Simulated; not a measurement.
# SbAs: single-point calculation

- system: SbAs (2 atoms in the cell)
- method: DFT, r2SCAN, plane waves, PAW, no spin polarisation

The structure derives from a Materials Project entry. The geometry comes from this level: r2scan-rvv10.

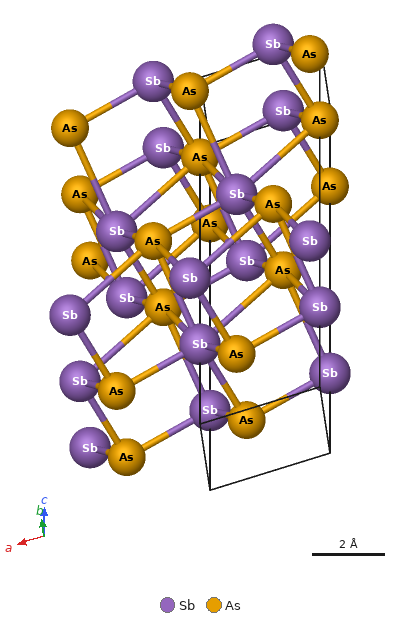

Fig. 1: The structure (ball-and-stick view of the cell 3 times as large as that of the calculation, set on its symmetry axes, repeated 2 × 2 × 1, seen at an oblique angle). Near neighbours in the crystal (not all of them lie inside the picture): Sb has 6 As at 2.72 to 3.25 Å; As has 6 Sb at 2.72 to 3.25 Å.

**Input file**
```yaml
crystal:
  lattice:
    - [2.0267833345, 1.1701639037, 3.6435500483]
    - [-2.0267833345, 1.1701639037, 3.6435500483]
    - [0.0, -2.3403278075, 3.6435500483]
  atoms:
    - { symbol: Sb, position: [0.2301744763, 0.2301744763, 0.2301744763] }
    - { symbol: As, position: [0.7698235237, 0.7698235237, 0.7698235237] }
kpoints:
  mp_grid: { grid: [8, 8, 8] }
  band_path:
    path:
      - [0.0, 0.0, 0.0]
      - [-0.5, -0.5, -0.5]
      - [-0.5, -0.2354293248, -0.7645706752]
      - [-0.2354293248, 0.2354293248, -0.5]
      - [0.0, 0.0, -0.5]
      - [0.0, 0.3677146624, -0.3677146624]
      - [-0.3677146624, 0.0, -0.6322853376]
      - [-0.5, 0.0, -0.5]
      - [0.25, 0.25, 0.375]
      - [-0.0235429325, 0.0235429325, -0.5]
      - [-0.5, -0.447085865, -0.552914135]
    npoints: 1
hamiltonian:
  xc: r2scan
scf:
  occupations: { method: fermi_dirac, width: 0.02 }
  n_extra_bands: 4
output:
  forces: true
  stress: true
  eigenvalues: true
```

Command:
```bash
dft run input.yaml --threads 2 --pin off --max-ram 4608MiB --backend cpu --events-out ev --progress --plain --runs-dir out
```

**The program's output**
```
scf.n_extra_bands = 4 over 15 filled bands (N_el = 30.0): the run solves 19 bands
Engine: dft, aarch64-unknown-linux-gnu
Pseudopotentials: kind: paw
Pseudopotential: Sb, paw, valence charge 15, recommended cutoff 500 eV (meta_gga), Sb.paw
Pseudopotential: As, paw, valence charge 15, recommended cutoff 500 eV (meta_gga), As.paw
Functional definition: r2SCAN
  parameter k0 = 0.174
  parameter k1 = 0.065
  parameter a1 = 4.9479
  exchange = r2scan_x(k0 = k0, k1 = k1, a1 = a1)
  correlation = r2scan_c
Crystal: 2 atoms, lattice volume = 51.848 Å³
Basis set: ecut = 500 eV, 1309 PW (Γ), exchange–correlation on 128×128×128 points (64 copies of the dense FFT grid, shifted against one another)
Bands: 19, of which v1, the nominal top of the filled ones, is band 15 counted from 1 (14 counted from 0)
Symmetry: 6 space group operations
Space group: R3m (ITA 160), of the structure as read, at distance tolerance 3.7e-5 Å
k-points: 65 of 512 (time reversal used)
Non-local potential: Sb, projectors of the file, l = 0: 2, l = 1: 2, l = 2: 2, l = 3: 2
Non-local potential: As, projectors of the file, l = 0: 2, l = 1: 2, l = 2: 3, l = 3: 1
PAW form: soft (Blöchl's): semilocal exchange-correlation on the pseudo side does not see the compensation charge
PAW frozen core: Sb, regenerated for the run's functional (the file was generated under x = pbe(κ = 0.804, μ = 0.2195149727645171), c = pbe(β = 0.06672455060314922))
PAW frozen core: As, regenerated for the run's functional (the file was generated under x = pbe(κ = 0.804, μ = 0.2195149727645171), c = pbe(β = 0.06672455060314922))
PAW one-centre angular grid: Sb, 590 points (default); XC on 160 Gauss nodes
PAW one-centre angular grid: As, 590 points (default); XC on 160 Gauss nodes
Initial density: superposition of atomic densities (neutral atoms: chi_scale 0, normalization atom), corrected by the library's trained network
Initial wavefunctions: pseudopotential atomic-orbital guess
Functional: x = r2scan, c = r2scan; τ floored in thin density (d = 2e-4 eV/Å³)
SCF iter   1: F=—  HF=-11363.703176 eV  |F-HF|=—  |Δ(HF+E_count)|=         —  Δρ=4.67e-3  dr2=8.76e-3  dr2_τ=2.10e-3  ethr=1.77e-3  ⟨swp⟩=6.2  Hψ=6418  notcnv=0
preconditioner: auto → none  [insulator: Δε(μ)=0.154 eV  Ē_g=9.885 eV  σ=0.020 eV  W_gap=0.51  n_scr=14 (ndim 8)  ℏωp=16.3 eV  f_vac=0.004  D(μ)=0.30/eV (n_scr^D=0)  ε∞_Penn≈3.7]
SCF iter   2: F=—  HF=-11363.713309 eV  |F-HF|=—  |Δ(HF+E_count)|=   1.01e-2  Δρ=2.10e-3  dr2=1.20e-3  dr2_τ=5.01e-5  ethr=2.92e-5  ⟨swp⟩=2.7  Hψ=3085  notcnv=0
SCF iter   3: F=—  HF=-11363.713797 eV  |F-HF|=—  |Δ(HF+E_count)|=   4.88e-4  Δρ=9.95e-4  dr2=2.98e-4  dr2_τ=8.27e-6  ethr=4.00e-6  ⟨swp⟩=2.5  Hψ=2129  notcnv=0
SCF iter   4: F=—  HF=-11363.713967 eV  |F-HF|=—  |Δ(HF+E_count)|=   1.70e-4  Δρ=3.28e-4  dr2=8.00e-5  dr2_τ=1.75e-6  ethr=9.94e-7  ⟨swp⟩=2.0  Hψ=1628  notcnv=0
SCF iter   5: F=—  HF=-11363.713952 eV  |F-HF|=—  |Δ(HF+E_count)|=   1.48e-5  Δρ=3.83e-5  dr2=6.72e-7  dr2_τ=2.39e-8  ethr=2.67e-7  ⟨swp⟩=2.1  Hψ=1525  notcnv=0
SCF iter   6: F=-11363.713953 eV  HF=-11363.713953 eV  |F-HF|=1.76e-9  |Δ(HF+E_count)|=   2.49e-7  Δρ=1.19e-5  dr2=5.17e-8  dr2_τ=2.95e-9  ethr=3.33e-10  ⟨swp⟩=7.0  Hψ=6214  notcnv=0
SCF 1 converged in 6 iterations: F = -11363.713953 eV  dr2 = 5.17e-8
  greatest PAW one-centre occupation: 0.999 electrons in one spin orbital (limit 2), on the As atom at site 1 (counted from 0), in its partial waves of l = 2
NSCF: frozen V_eff on 11 k-points
SCF converged after 6 iterations
Free energy (F): -11363.713953 eV
Harris-Foulkes:  -11363.713953 eV  (|F-HF|=1.76e-9)
Internal energy: -11363.713602 eV  (E = F + TS)
E sigma→0 (E₀):  -11363.713777 eV
Entropy (-TS):   -0.000351 eV (-0.175 meV/atom)
Fermi energy:    10.449992 eV
--- Per-component energies (eV) ---
  E_band       = -426.180660
  E_kinetic    = 308.548787
  E_local      = -3304.193341  (includes V_loc(G=0)·N_el)
  E_nonlocal   = -307.497923
  E_hartree    = 1668.817130
  E_xc         = -201.409387
  E_vxc        = -187.001918  (∫ρ·V_xc dr)
  E_paw        = -6448.679662  (= ΣΔE_a)
  E_vpaw       = -285.037769  (= ΣTr[D̂ρ^β])
  E_aug_tail   = -0.000007  (compensation charges beyond the density's cutoff)
  E_vtau       = 11.360343  (kinetic-family band-sum trace: ∫τ·v_τ [+ j·A + Jᵃ·Aᵃ] dr)
  E_ewald      = -3078.347829
  E_core_change = -0.951371  (= ΣΔE_core)
  E_smearing   = -0.000351  (= −TS)
  E_closure    = -0.000000  (closes the sum)
  Σ components = -11363.713953   (vs F -11363.713953, Δ=0.00e0)
--- Forces (eV/Å), atoms counted from 1 ---
  atom   1  Sb     0.00000000     0.00000000    -0.02379810
  atom   2  As     0.00000000    -0.00000000     0.02366802
  max |Σ_I F_I| component: 1.30e-4 eV/Å
--- Stress (GPa, compression-positive) ---
        0.868678       0.000000       0.000000
       -0.000000       0.868678      -0.000000
        0.000000      -0.000000       0.964111
  P = ⅓ Tr σ = 0.9005 GPa (9.005 kbar)
--- Band table (eV; the first three rows and the last of 65) ---
  k-point 0: bands = ["-26.5649", "-26.5649", "-26.5476", "-26.5476", "-26.5385", "-20.1132", "-20.1132", "-20.0762", "-20.0762", "-20.0663", "-4.1785", "4.7987", "7.7697", "8.1314", "8.1314", "12.3510", "13.2766", "13.2766", "16.5796"]
  k-point 1: bands = ["-26.5648", "-26.5646", "-26.5476", "-26.5476", "-26.5384", "-20.1136", "-20.1118", "-20.0767", "-20.0767", "-20.0653", "-3.9864", "4.0395", "7.8005", "8.0506", "8.3546", "12.3752", "12.8540", "12.9388", "15.8279"]
  k-point 2: bands = ["-26.5646", "-26.5641", "-26.5475", "-26.5475", "-26.5381", "-20.1148", "-20.1085", "-20.0780", "-20.0778", "-20.0628", "-3.4215", "2.4688", "7.7227", "7.8839", "8.8768", "11.6712", "12.0396", "12.1550", "16.1142"]
  k-point 64: bands = ["-26.5647", "-26.5647", "-26.5470", "-26.5470", "-26.5382", "-20.1151", "-20.1151", "-20.0738", "-20.0738", "-20.0644", "-2.7671", "0.4868", "8.5220", "8.5220", "9.7920", "10.7844", "10.7844", "11.8395", "18.1765"]
```

**File bands.tsv**
```
# k_distance	band_0	band_1	band_2	band_3	band_4	band_5	band_6	band_7	band_8	band_9	band_10	band_11	band_12	band_13	band_14	band_15	band_16	band_17	band_18
# fermi_ev = 10.449992
# lock_threshold_ev = 1e-6
# [0, 0, 0] at k_distance = 0.000000
# [-0.5, -0.5, -0.5] at k_distance = 0.862234
# [-0.5, -0.2354293248, -0.7645706752] at k_distance = 1.682424
# [-0.2354293248, 0.2354293248, -0.5] at k_distance = 2.365611
# [0, 0, -0.5] at k_distance = 3.095460
# [0, 0.3677146624, -0.3677146624] at k_distance = 3.740436
# [-0.3677146624, 0, -0.6322853376] at k_distance = 4.344176
# [-0.5, 0, -0.5] at k_distance = 4.754270
# [0.25, 0.25, 0.375] at k_distance = 6.241813
# [-0.0235429325, 0.0235429325, -0.5] at k_distance = 7.613452
# [-0.5, -0.447085865, -0.552914135] at k_distance = 8.560707
# levels_relative_to = fermi_ev
# free_energy_ev = -11363.713953
# largest_residual_norms_ev = 2.999e-4 3.304e-4 3.070e-4 3.119e-4 3.088e-4 7.344e-4 7.511e-4 8.417e-4 6.478e-4 7.492e-4 1.088e-3 1.089e-3 1.662e-3 1.504e-3 1.605e-3 6.582e-4 1.000e-3 9.537e-4 2.285e-3
0.000000	-37.014856	-37.014856	-36.997624	-36.997624	-36.988487	-30.563193	-30.563193	-30.526210	-30.526210	-30.516325	-14.628483	-5.651291	-2.680266	-2.318551	-2.318551	1.901049	2.826596	2.826596	6.129636
0.862234	-37.014659	-37.014659	-36.996977	-36.996977	-36.988165	-30.565092	-30.565092	-30.523840	-30.523840	-30.514367	-13.217125	-9.963229	-1.927969	-1.927969	-0.657956	0.334360	0.334360	1.389553	7.726544
1.682424	-37.014255	-37.013677	-36.997518	-36.997083	-36.987541	-30.564688	-30.556333	-30.530603	-30.526368	-30.508579	-11.787005	-9.936556	-5.803587	-5.523137	-1.344475	0.865030	4.885862	4.936734	6.751218
2.365611	-37.014255	-37.013677	-36.997518	-36.997083	-36.987541	-30.564688	-30.556333	-30.530603	-30.526368	-30.508579	-11.787005	-9.936556	-5.803587	-5.523137	-1.344475	0.865030	4.885862	4.936734	6.751218
3.095460	-37.014313	-37.013370	-36.997338	-36.997331	-36.987675	-30.566591	-30.553937	-30.529571	-30.529171	-30.509244	-12.285348	-10.618505	-2.745371	-2.678827	-0.553217	-0.441875	0.400753	0.781056	8.372767
3.740436	-37.014099	-37.013706	-36.997571	-36.997109	-36.987518	-30.563924	-30.556295	-30.531542	-30.526380	-30.508320	-11.761593	-10.046537	-6.102992	-3.792870	-3.472041	2.946479	3.133544	4.958108	5.960742
4.344176	-37.014099	-37.013706	-36.997571	-36.997109	-36.987518	-30.563924	-30.556295	-30.531542	-30.526380	-30.508320	-11.761593	-10.046537	-6.102992	-3.792870	-3.472041	2.946479	3.133544	4.958108	5.960742
4.754270	-37.014569	-37.013610	-36.997719	-36.996977	-36.987531	-30.568625	-30.552927	-30.533015	-30.523671	-30.508162	-12.137174	-9.109766	-6.099816	-4.384097	-4.294154	1.585046	5.188504	6.156386	7.031469
6.241813	-37.014734	-37.014500	-36.997236	-36.997226	-36.988186	-30.564529	-30.563022	-30.525797	-30.524941	-30.514137	-13.739877	-8.563910	-3.760131	-1.944844	0.000646	0.365706	0.752581	3.157933	6.328493
7.613452	-37.014295	-37.013382	-36.997345	-36.997324	-36.987670	-30.566411	-30.554075	-30.529534	-30.529214	-30.509221	-12.270869	-10.609322	-2.973407	-2.656611	-0.787026	-0.314503	0.453137	1.117054	8.354200
8.560707	-37.014658	-37.014567	-36.997025	-36.996978	-36.988115	-30.565297	-30.564182	-30.524435	-30.523931	-30.513895	-13.134904	-9.905883	-3.032419	-2.324566	-0.227356	-0.012149	1.043037	2.351719	7.347471
```

**Results in brief**

- outcome: converged
- space group (tolerance 0.01 Å): R3m (160)
- electrons treated: 30
- free energy: −11363.7140 eV
- Fermi energy: 10.450 eV
- band gap: none (metallic)
- pressure: 0.90 GPa
- largest force (length of the vector): 0.024 eV/Å
- hardware: 2 threads of Arm Neoverse V2, 24 GiB of memory available, shared host
- wall time: 9 s (CPU time 18 s)
- peak memory: 0.53 GiB
